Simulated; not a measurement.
## Single-point calculation of C₄H₁₂O₄SW (charge −1)

C₄H₁₂O₄SW, charge −1, multiplicity 2, computed with UKS BHLYP-D4/def2-SVP.

The geometry comes from this level: PBE-D4/def2-SVP.

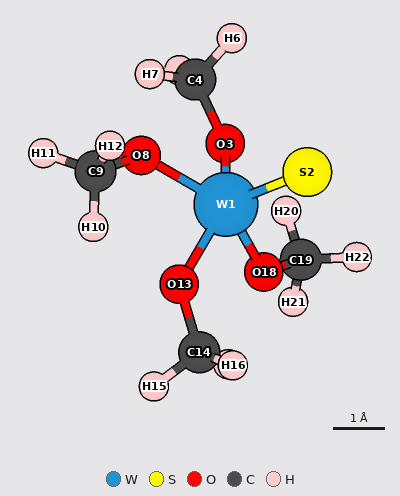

Figure 1. The structure (ball-and-stick view, seen at a tilt; atoms are numbered from 1 in the order of the input). Sticks mark near contacts. Bond lengths as drawn: C–H 1.12 Å, C–O 1.40 Å, O–W 1.98 Å and S–W 2.19 Å.

## Input file
```yaml
crystal:
  periodic: [false, false, false]
  atoms:
    - {symbol: W, position_ang: [0.010555, 0.002787, 0.588008]}
    - {symbol: S, position_ang: [0.044921, 0.007040, 2.781374]}
    - {symbol: O, position_ang: [1.729252, -0.727922, -0.079644]}
    - {symbol: C, position_ang: [2.945073, -0.060378, -0.241790]}
    - {symbol: H, position_ang: [3.530971, -0.513013, -1.081520]}
    - {symbol: H, position_ang: [3.576753, -0.138652, 0.679990]}
    - {symbol: H, position_ang: [2.799471, 1.024383, -0.455417]}
    - {symbol: O, position_ang: [0.729226, 1.734752, -0.060729]}
    - {symbol: C, position_ang: [0.057557, 2.954421, -0.169315]}
    - {symbol: H, position_ang: [-1.028641, 2.814363, -0.379650]}
    - {symbol: H, position_ang: [0.501896, 3.574177, -0.988854]}
    - {symbol: H, position_ang: [0.141073, 3.549335, 0.776175]}
    - {symbol: O, position_ang: [-1.730484, 0.727194, -0.026343]}
    - {symbol: C, position_ang: [-2.951816, 0.057525, -0.132599]}
    - {symbol: H, position_ang: [-3.579808, 0.515687, -0.939064]}
    - {symbol: H, position_ang: [-3.537232, 0.126565, 0.820796]}
    - {symbol: H, position_ang: [-2.813287, -1.025482, -0.361065]}
    - {symbol: O, position_ang: [-0.729942, -1.733385, -0.024759]}
    - {symbol: C, position_ang: [-0.062698, -2.953480, -0.151581]}
    - {symbol: H, position_ang: [1.015377, -2.814685, -0.401344]}
    - {symbol: H, position_ang: [-0.536101, -3.577123, -0.951720]}
    - {symbol: H, position_ang: [-0.112105, -3.544099, 0.799042]}
basis:
  gaussian: {orbitals: def2-SVP, initial_orbitals: start.molden}
total_charge: -1
magnetization: {spin_polarized: true, initial_magnetization: 1}
hamiltonian: {xc: {name: BHLYP}, dispersion: d4}
scf: {omitted_lower_state_checks: [starts]}
output: {orbitals: {seedname: orbitals}}
```

Command:
```bash
dft run in.yaml --threads 4 --pin off --events-out ev --progress --plain --max-ram 6963MiB
```

## What the program printed
```
Functional definition: BHLYP
  name "BHLYP"
  cite "Becke, J. Chem. Phys. 98, 1372 (1993) doi:10.1063/1.464304"
  cite "Becke, Phys. Rev. A 38, 3098 (1988) doi:10.1103/PhysRevA.38.3098"
  cite "Lee, Yang & Parr, Phys. Rev. B 37, 785 (1988) doi:10.1103/PhysRevB.37.785"
  parameter a = 0.5
  exchange = (1 - a)*b88_x + a*exact_x
  correlation = lyp_c
these checks for a lower state are left out or cut short: starts
2203 factors; integrals over basis functions are off by at most 1.2e-3 eV
mean field evaluation 1: about -25174.3407 eV, gradient 6.9e0 eV
mean field evaluation 2: about -25174.5790 eV, gradient 2.8e-1 eV
mean field evaluation 4: about -25174.5884 eV, gradient 2.5e-3 eV
mean field -25174.58842217 eV, -925.1490605657 hartree, gradient 1.7e-5 eV, S^2 0.756729; 0 other end points of the search recorded, 0 dependent functions left out
reference -25174.58866682 eV, -925.1490695567 hartree; 50, 49 occupied and 172, 173 virtual orbitals, 2203 factors
Total energy: -25175.46347544 eV, -925.1812181803 hartree
Checks for a lower state left out: starts
```

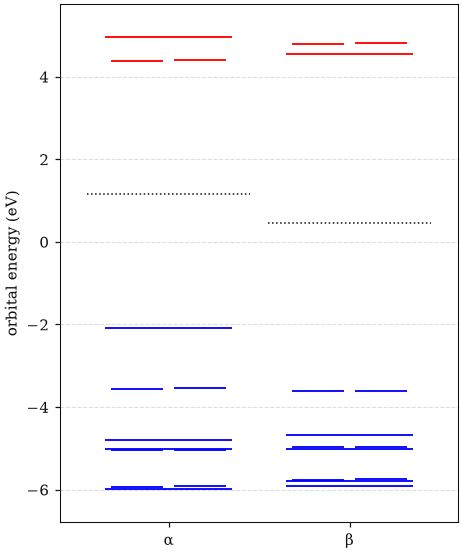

Figure 2. Orbital energies near the frontier for α and β spins; the dotted line parts filled from empty levels, and levels within 0.02 eV of each other stand side by side. α: highest filled −2.08 eV, lowest empty 4.38 eV, 6.46 eV apart; β: highest filled −3.61 eV, lowest empty 4.54 eV, 8.15 eV apart.

## Results in brief

| quantity | value |
| --- | --- |
| outcome | converged |
| total energy | −25175.4635 eV |
| mean-field energy | −25174.5887 eV |
| dispersion energy | −0.8748 eV |
| ⟨S²⟩ | 0.757 |
| SCF solution under orbital rotations | stable |
| HOMO (either spin) | −2.08 eV |
| LUMO (either spin) | 4.38 eV |
| hardware | 4 threads of Arm Neoverse V1, 23 GiB of memory available, shared host |
| wall time | 17 s (CPU time 66 s) |
| peak memory | 1.1 GiB |
